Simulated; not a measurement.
## FePt$_{3}$: geometry relaxation (part 1 of 2)

The run: geometry relaxation of FePt$_{3}$ (Pm-3m, 4 atoms in the cell). Method and program: DFT PBEsol, scalar-relativistic, plane waves, PAW, spin-polarised.

The structure was made by swapping elements on the sites of another compound; it need not be a known phase. It belongs to a series of runs on one base structure; here: In -> Fe on all its sites, cell and atoms relaxed. Figures and captions count atoms from 1; the log counts them from 0 in places.

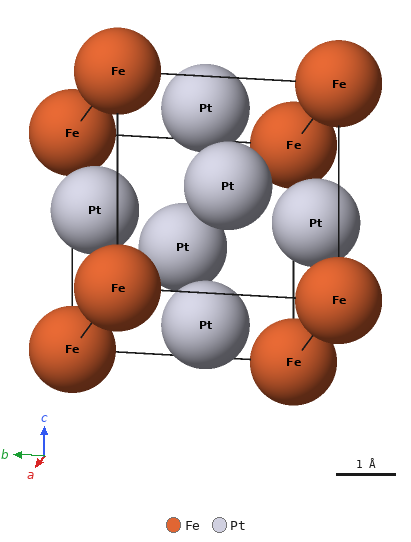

Fig. 1: The input geometry (spheres-only view of the cell of the calculation, seen at an oblique angle). An atom can appear more than once, as a periodic image.

### Input file
```yaml
crystal:
  lattice:
    - [3.861830222, 0.0, 0.0]
    - [0.0, 3.861830222, 0.0]
    - [0.0, 0.0, 3.861830222]
  atoms:
    - { symbol: Fe, position: [0.0, 0.0, 0.0], spin: 3.63 }
    - { symbol: Pt, position: [0.5, 0.5, 0.0], spin: 0.46 }
    - { symbol: Pt, position: [0.0, 0.5, 0.5], spin: 0.46 }
    - { symbol: Pt, position: [0.5, 0.0, 0.5], spin: 0.46 }
basis:
  ecutwfc: 420
kpoints:
  mp_grid: { grid: [12, 12, 12] }
hamiltonian:
  xc: pbesol
scf:
  occupations: { method: gaussian, width: 0.1 }
output:
  forces: true
  stress: true
  eigenvalues: true
  populations: true
magnetization:
  spin_polarized: true
relax:
  adjacent_minimum: "off"
  f_tol: 0.01
  max_steps: 60
  cell: { stress_tol: 0.1 }
```

Launch command:
```bash
dft run input.yaml --threads 1 --pin off --max-ram 2560MiB --backend cpu --events-out ev --progress --plain --runs-dir out
```

### What the program printed
```
Engine: dft, aarch64-unknown-linux-gnu
Pseudopotentials: kind: paw
Pseudopotential: Fe, paw, valence charge 16, recommended cutoff 420 eV (normal), Fe.paw
Pseudopotential: Pt, paw, valence charge 18, recommended cutoff 420 eV (normal), Pt.paw
Functional definition: PBEsol
  exchange = pbesol_x
  correlation = pbesol_c
Crystal: 4 atoms, lattice volume = 57.594 Å³
Basis set: ecut = 420 eV, 1141 PW (Γ), exchange–correlation on 54×54×54 points (8 copies of the dense FFT grid, shifted against one another)
Bands: 46, of which v1, the nominal top of the filled ones, is band 35 counted from 1 (34 counted from 0)
Symmetry: 48 space group operations
Space group: Pm-3m (ITA 221), of the structure as read, at distance tolerance 3.9e-5 Å
Magnetic group: BNS 221.92 (UNI 1594), of the structure as read, at distance tolerance 3.9e-5 Å
k-points: 84 of 1728
Non-local potential: Fe, projectors of the file, l = 0: 3, l = 1: 2, l = 2: 3, l = 3: 1
Non-local potential: Pt, projectors of the file, l = 0: 3, l = 1: 2, l = 2: 2, l = 3: 1
PAW form: soft (Blöchl's): semilocal exchange-correlation on the pseudo side does not see the compensation charge
PAW frozen core: Fe, regenerated for the run's functional, and the local potential with it (the file was generated under x = pbe(κ = 0.804, μ = 0.2195149727645171), c = pbe(β = 0.06672455060314922))
PAW frozen core: Pt, regenerated for the run's functional, and the local potential with it (the file was generated under x = pbe(κ = 0.804, μ = 0.2195149727645171), c = pbe(β = 0.06672455060314922))
PAW one-centre angular grid: Fe, 590 points (default); XC on 64 Gauss nodes
PAW one-centre angular grid: Pt, 590 points (default); XC on 64 Gauss nodes
Initial density: superposition of atomic densities (chi_scale 0.1, normalization cell)
Starting moments: Σ|m| = 5.01 μB on 4 of 4 sites
Initial wavefunctions: pseudopotential atomic-orbital guess
Functional: x = pbesol(κ = 0.804, μ = 0.12345679012345678), c = pbesol(β = 0.046)
SCF iter   1: F=—  HF=-41601.598204 eV  |F-HF|=—  |Δ(HF+E_count)|=         —  Δρ=4.84e-2 (↑3.95e-2 ↓4.84e-2)  dr2=4.22e0  dr2_m=5.29e-2  M=4.468 μB ∫|m|=4.514 μB  β_m=0.30  ethr=3.10e-3  ⟨swp⟩=5.6  Hψ=25274  notcnv=0  defer=83
Mixer restart at iter 1: flushing history
preconditioner: auto → Kerker (q_TF=auto, 2.818 Å⁻¹)  [metal: Δε(μ)=0.002 eV  Ē_g=10.204 eV  σ=0.100 eV  W_gap=0.01  n_scr=26 (ndim 8)  ℏωp=30.2 eV  f_vac=0.000  D(μ)=3.93/eV (n_scr^D=32)]
spin=Collinear: Kerker preconditioning applied to the charge; magnetization (m = ρ↑ − ρ↓) channel mixes plain (no charge-response kernel on spin).
SCF iter   2: F=—  HF=-41601.160966 eV  |F-HF|=—  |Δ(HF+E_count)|=   4.37e-1  Δρ=3.38e-2 (↑2.84e-2 ↓3.38e-2)  dr2=2.28e0  dr2_m=2.37e-2  M=4.405 μB ∫|m|=4.471 μB  β_m=0.63  ethr=3.10e-3  ⟨swp⟩=2.0  Hψ=10135  notcnv=0  defer=658
SCF iter   3: F=—  HF=-41601.062506 eV  |F-HF|=—  |Δ(HF+E_count)|=   9.85e-2  Δρ=1.23e-2 (↑1.23e-2 ↓7.32e-3)  dr2=9.93e-2  dr2_m=8.54e-3  M=4.315 μB ∫|m|=4.433 μB  β_m=0.60  ethr=3.10e-3  ⟨swp⟩=2.3  Hψ=12143  notcnv=0  defer=671
SCF iter   4: F=—  HF=-41601.020986 eV  |F-HF|=—  |Δ(HF+E_count)|=         —  Δρ=7.72e-3 (↑3.48e-3 ↓7.72e-3)  dr2=8.44e-2  dr2_m=6.02e-3  M=4.276 μB ∫|m|=4.403 μB  β_m=0.60  ethr=1.42e-4  ⟨swp⟩=2.0  Hψ=15541  notcnv=0  defer=678
Mixer restart at iter 4: flushing history
SCF iter   5: F=—  HF=-41601.008046 eV  |F-HF|=—  |Δ(HF+E_count)|=   1.29e-2  Δρ=3.67e-3 (↑3.67e-3 ↓3.64e-3)  dr2=1.49e-2  dr2_m=3.33e-4  M=4.329 μB ∫|m|=4.457 μB  β_m=0.58  ethr=1.21e-4  ⟨swp⟩=2.0  Hψ=9989  notcnv=0  defer=677
SCF iter   6: F=—  HF=-41601.010875 eV  |F-HF|=—  |Δ(HF+E_count)|=   2.83e-3  Δρ=1.57e-3 (↑1.57e-3 ↓1.53e-3)  dr2=3.56e-3  dr2_m=4.88e-4  M=4.330 μB ∫|m|=4.460 μB  β_m=0.66  ethr=2.14e-5  ⟨swp⟩=2.0  Hψ=13973  notcnv=0  defer=674
SCF iter   7: F=—  HF=-41601.012635 eV  |F-HF|=—  |Δ(HF+E_count)|=   1.76e-3  Δρ=2.82e-3 (↑7.00e-4 ↓2.82e-3)  dr2=4.32e-3  dr2_m=9.93e-4  M=4.354 μB ∫|m|=4.485 μB  β_m=0.83  ethr=5.09e-6  ⟨swp⟩=2.2  Hψ=12351  notcnv=0  defer=674
SCF iter   8: F=—  HF=-41601.014074 eV  |F-HF|=—  |Δ(HF+E_count)|=   1.44e-3  Δρ=1.03e-3 (↑3.74e-4 ↓1.03e-3)  dr2=4.61e-4  dr2_m=1.47e-4  M=4.351 μB ∫|m|=4.483 μB  β_m=0.75  ethr=5.09e-6  ⟨swp⟩=1.8  Hψ=8809  notcnv=0  defer=676
SCF iter   9: F=—  HF=-41601.014374 eV  |F-HF|=—  |Δ(HF+E_count)|=   3.00e-4  Δρ=2.82e-4 (↑1.37e-4 ↓2.82e-4)  dr2=3.16e-5  dr2_m=1.37e-5  M=4.352 μB ∫|m|=4.484 μB  β_m=0.88  ethr=6.58e-7  ⟨swp⟩=2.1  Hψ=12414  notcnv=0  defer=676
SCF iter  10: F=—  HF=-41601.014414 eV  |F-HF|=—  |Δ(HF+E_count)|=   3.98e-5  Δρ=8.79e-5 (↑3.76e-5 ↓8.79e-5)  dr2=3.59e-6  dr2_m=1.19e-6  M=4.353 μB ∫|m|=4.485 μB  β_m=0.94  ethr=4.51e-8  ⟨swp⟩=2.0  Hψ=12933  notcnv=0  defer=677
SCF iter  11: F=—  HF=-41601.014417 eV  |F-HF|=—  |Δ(HF+E_count)|=   2.83e-6  Δρ=1.28e-5 (↑4.82e-6 ↓1.28e-5)  dr2=9.49e-8  dr2_m=1.59e-8  M=4.353 μB ∫|m|=4.486 μB  β_m=0.97  ethr=5.12e-9  ⟨swp⟩=2.0  Hψ=12325  notcnv=0  defer=677
SCF iter  12: F=—  HF=-41601.014417 eV  |F-HF|=—  |Δ(HF+E_count)|=   6.00e-9  Δρ=5.49e-6 (↑1.26e-6 ↓5.49e-6)  dr2=2.22e-8  dr2_m=5.12e-9  M=4.353 μB ∫|m|=4.486 μB  β_m=0.98  ethr=1.36e-10  ⟨swp⟩=2.0  Hψ=12966  notcnv=0  defer=677
SCF iter  13: F=-41601.014417 eV  HF=-41601.014417 eV  |F-HF|=1.39e-8  |Δ(HF+E_count)|=  1.38e-10  Δρ=3.76e-6 (↑8.20e-7 ↓3.76e-6)  dr2=1.52e-8  dr2_m=1.36e-9  M=4.353 μB ∫|m|=4.486 μB  ethr=3.17e-11  ⟨swp⟩=7.3  Hψ=25863  notcnv=0
SCF 1 converged in 13 iterations: F = -41601.014417 eV  dr2 = 1.52e-8
  greatest PAW one-centre occupation: 1.003 electrons in one spin orbital (limit 2), on the Fe atom at site 0 (counted from 0), in its partial waves of l = 1
relax step   1: F+E_penalty+E_count = -41601.01441652 eV  Δ(F+E_penalty+E_count) = +0.000e0 eV  max|allowed force component| = 5.690e-29 eV/Å  Δτ_max = 0.0000 Å  P = -0.522 GPa  Ω = 57.594 Å³  (13 SCF iters, dr2 threshold 1.00e-7 eV, accepted)
Crystal: 4 atoms, lattice volume = 57.337 Å³
Initial density: handed on by an earlier stage of this run
Starting moments: Σ|m| = 5.01 μB on 4 of 4 sites; this step starts from the density that it was given
Initial wavefunctions: those handed on with the density
iter 1 solved again at ethr=2.53e-7 eV; its pass at ethr=3.10e-3 eV (dr2=1.77e-4 eV) is discarded
SCF iter   1: F=—  HF=-41601.014424 eV  |F-HF|=—  |Δ(HF+E_count)|=         —  Δρ=4.60e-4 (↑4.60e-4 ↓2.52e-4)  dr2=1.93e-4  dr2_m=2.41e-5  M=4.348 μB ∫|m|=4.478 μB  β_m=0.65  ethr=2.53e-7  ⟨swp⟩=2.0  Hψ=31446  notcnv=0
preconditioner: auto → none  [metal: Δε(μ)=0.006 eV  Ē_g=10.210 eV  σ=0.100 eV  W_gap=0.03  n_scr=6 (ndim 8)  ℏωp=30.2 eV  f_vac=0.000  D(μ)=4.30/eV (n_scr^D=56)]
SCF iter   2: F=—  HF=-41601.014380 eV  |F-HF|=—  |Δ(HF+E_count)|=   4.45e-5  Δρ=2.61e-4 (↑1.66e-4 ↓2.61e-4)  dr2=6.44e-5  dr2_m=2.84e-6  M=4.347 μB ∫|m|=4.478 μB  β_m=0.40  ethr=2.53e-7  ⟨swp⟩=2.0  Hψ=13084  notcnv=0
SCF iter   3: F=—  HF=-41601.014389 eV  |F-HF|=—  |Δ(HF+E_count)|=   9.19e-6  Δρ=1.24e-4 (↑1.24e-4 ↓1.18e-4)  dr2=3.06e-6  dr2_m=5.98e-6  M=4.347 μB ∫|m|=4.478 μB  β_m=0.57  ethr=9.20e-8  ⟨swp⟩=2.0  Hψ=12981  notcnv=0
SCF iter   4: F=—  HF=-41601.014419 eV  |F-HF|=—  |Δ(HF+E_count)|=   2.97e-5  Δρ=1.17e-4 (↑2.78e-5 ↓1.17e-4)  dr2=5.88e-6  dr2_m=2.59e-6  M=4.346 μB ∫|m|=4.477 μB  β_m=0.70  ethr=4.37e-9  ⟨swp⟩=2.2  Hψ=12629  notcnv=0
SCF iter   5: F=—  HF=-41601.014443 eV  |F-HF|=—  |Δ(HF+E_count)|=   2.39e-5  Δρ=4.65e-5 (↑4.65e-5 ↓4.28e-5)  dr2=5.31e-7  dr2_m=8.79e-7  M=4.345 μB ∫|m|=4.476 μB  β_m=0.85  ethr=4.37e-9  ⟨swp⟩=2.0  Hψ=13160  notcnv=0
SCF iter   6: F=—  HF=-41601.014445 eV  |F-HF|=—  |Δ(HF+E_count)|=   1.92e-6  Δρ=1.38e-5 (↑1.09e-5 ↓1.38e-5)  dr2=2.82e-7  dr2_m=3.84e-9  M=4.344 μB ∫|m|=4.475 μB  β_m=0.82  ethr=7.59e-10  ⟨swp⟩=2.1  Hψ=13215  notcnv=0
SCF iter   7: F=—  HF=-41601.014445 eV  |F-HF|=—  |Δ(HF+E_count)|=   4.81e-7  Δρ=4.85e-6 (↑4.85e-6 ↓4.73e-6)  dr2=4.37e-8  dr2_m=5.46e-10  M=4.344 μB ∫|m|=4.475 μB  β_m=0.79  ethr=4.03e-10  ⟨swp⟩=2.0  Hψ=11425  notcnv=0
SCF iter   8: F=—  HF=-41601.014445 eV  |F-HF|=—  |Δ(HF+E_count)|=   9.93e-8  Δρ=1.89e-6 (↑1.51e-6 ↓1.89e-6)  dr2=6.58e-9  dr2_m=8.06e-11  M=4.344 μB ∫|m|=4.475 μB  β_m=0.90  ethr=6.24e-11  ⟨swp⟩=2.0  Hψ=13004  notcnv=0
SCF iter   9: F=-41601.014445 eV  HF=-41601.014445 eV  |F-HF|=1.28e-7  |Δ(HF+E_count)|=   3.99e-8  Δρ=1.14e-5 (↑2.84e-6 ↓1.14e-5)  dr2=1.38e-7  dr2_m=1.40e-8  M=4.344 μB ∫|m|=4.475 μB  ethr=9.40e-12  ⟨swp⟩=1.0  Hψ=20108  notcnv=0
SCF 2 converged in 9 iterations: F = -41601.014445 eV  dr2 = 1.38e-7
relax step   2: F+E_penalty+E_count = -41601.01444520 eV  Δ(F+E_penalty+E_count) = -2.869e-5 eV  max|allowed force component| = 7.073e-29 eV/Å  Δτ_max = 0.0000 Å  P = +0.631 GPa  Ω = 57.337 Å³  energy of the carried Pulay correction = +1.134e-4 eV  (9 SCF iters, dr2 threshold 4.00e-7 eV, rejected (line search))
Crystal: 4 atoms, lattice volume = 57.477 Å³
iter 1 solved again at ethr=7.19e-8 eV; its pass at ethr=3.10e-3 eV (dr2=5.03e-5 eV) is discarded
SCF iter   1: F=—  HF=-41601.014655 eV  |F-HF|=—  |Δ(HF+E_count)|=         —  Δρ=2.67e-4 (↑2.67e-4 ↓1.38e-4)  dr2=5.57e-5  dr2_m=9.79e-6  M=4.348 μB ∫|m|=4.480 μB  β_m=0.65  ethr=7.19e-8  ⟨swp⟩=2.0  Hψ=30481  notcnv=0
preconditioner: auto → none  [metal: Δε(μ)=0.005 eV  Ē_g=10.191 eV  σ=0.100 eV  W_gap=0.03  n_scr=6 (ndim 8)  ℏωp=30.2 eV  f_vac=0.000  D(μ)=4.31/eV (n_scr^D=56)]
SCF iter   2: F=—  HF=-41601.014640 eV  |F-HF|=—  |Δ(HF+E_count)|=   1.46e-5  Δρ=1.31e-4 (↑9.47e-5 ↓1.31e-4)  dr2=1.82e-5  dr2_m=5.09e-7  M=4.348 μB ∫|m|=4.480 μB  β_m=0.41  ethr=7.19e-8  ⟨swp⟩=2.0  Hψ=13096  notcnv=0
SCF iter   3: F=—  HF=-41601.014643 eV  |F-HF|=—  |Δ(HF+E_count)|=   2.86e-6  Δρ=6.19e-5 (↑6.19e-5 ↓5.96e-5)  dr2=8.51e-7  dr2_m=1.46e-6  M=4.348 μB ∫|m|=4.480 μB  β_m=0.55  ethr=2.60e-8  ⟨swp⟩=2.0  Hψ=13020  notcnv=0
SCF iter   4: F=—  HF=-41601.014652 eV  |F-HF|=—  |Δ(HF+E_count)|=   9.47e-6  Δρ=6.43e-5 (↑1.08e-5 ↓6.43e-5)  dr2=2.15e-6  dr2_m=6.52e-7  M=4.349 μB ∫|m|=4.480 μB  β_m=0.55  ethr=1.22e-9  ⟨swp⟩=2.1  Hψ=13019  notcnv=0
SCF iter   5: F=—  HF=-41601.014658 eV  |F-HF|=—  |Δ(HF+E_count)|=   5.63e-6  Δρ=3.15e-5 (↑2.67e-5 ↓3.15e-5)  dr2=1.98e-7  dr2_m=3.72e-7  M=4.349 μB ∫|m|=4.481 μB  β_m=0.46  ethr=1.22e-9  ⟨swp⟩=2.0  Hψ=13149  notcnv=0
SCF iter   6: F=—  HF=-41601.014659 eV  |F-HF|=—  |Δ(HF+E_count)|=   1.16e-6  Δρ=1.06e-5 (↑1.06e-5 ↓5.87e-6)  dr2=8.97e-8  dr2_m=7.30e-9  M=4.349 μB ∫|m|=4.481 μB  β_m=0.64  ethr=2.83e-10  ⟨swp⟩=2.2  Hψ=13216  notcnv=0
SCF iter   7: F=—  HF=-41601.014659 eV  |F-HF|=—  |Δ(HF+E_count)|=   3.05e-8  Δρ=2.33e-6 (↑2.33e-6 ↓1.73e-6)  dr2=4.66e-9  dr2_m=9.01e-10  M=4.349 μB ∫|m|=4.481 μB  β_m=0.69  ethr=1.28e-10  ⟨swp⟩=2.0  Hψ=12669  notcnv=0
SCF iter   8: F=—  HF=-41601.014659 eV  |F-HF|=—  |Δ(HF+E_count)|=   2.24e-8  Δρ=1.13e-6 (↑7.51e-7 ↓1.13e-6)  dr2=1.27e-9  dr2_m=2.58e-10  M=4.349 μB ∫|m|=4.481 μB  β_m=0.85  ethr=6.65e-12  ⟨swp⟩=2.0  Hψ=12907  notcnv=0
SCF iter   9: F=—  HF=-41601.014659 eV  |F-HF|=—  |Δ(HF+E_count)|=   7.33e-9  Δρ=4.01e-7 (↑2.61e-7 ↓4.01e-7)  dr2=2.30e-10  dr2_m=8.87e-12  M=4.349 μB ∫|m|=4.481 μB  β_m=0.92  ethr=1.82e-12  ⟨swp⟩=2.0  Hψ=12476  notcnv=0
SCF iter  10: F=—  HF=-41601.014659 eV  |F-HF|=—  |Δ(HF+E_count)|=   1.43e-9  Δρ=5.59e-8 (↑2.18e-8 ↓5.59e-8)  dr2=3.84e-12  dr2_m=2.86e-13  M=4.349 μB ∫|m|=4.481 μB  β_m=0.96  ethr=1.00e-12  ⟨swp⟩=2.0  Hψ=10920  notcnv=0
SCF iter  11: F=-41601.014659 eV  HF=-41601.014659 eV  |F-HF|=2.18e-11  |Δ(HF+E_count)|=  2.18e-11  Δρ=9.69e-8 (↑1.63e-8 ↓9.69e-8)  dr2=8.58e-12  dr2_m=1.07e-12  M=4.349 μB ∫|m|=4.481 μB  ethr=1.00e-12  ⟨swp⟩=2.0  Hψ=20642  notcnv=0
SCF 3 converged in 11 iterations: F = -41601.014659 eV  dr2 = 8.58e-12
relax step   3: F+E_penalty+E_count = -41601.01465926 eV  Δ(F+E_penalty+E_count) = -2.427e-4 eV  max|allowed force component| = 4.898e-30 eV/Å  Δτ_max = 0.0000 Å  P = -0.002 GPa  Ω = 57.477 Å³  energy of the carried Pulay correction = +5.141e-5 eV  (11 SCF iters, accepted)
Initial wavefunctions: pseudopotential atomic-orbital guess (no wavefunctions were taken with the density)
iter 1 solved again at ethr=1.63e-8 eV; its pass at ethr=3.10e-3 eV (dr2=1.14e-5 eV) is discarded
```

The PBEsol cell relaxation behind this (4 atoms in its input) took 3.7 min of wall time on one thread of Arm Neoverse N1, with a peak memory of 0.58 GiB. The host was shared with other jobs. The program was a development build.
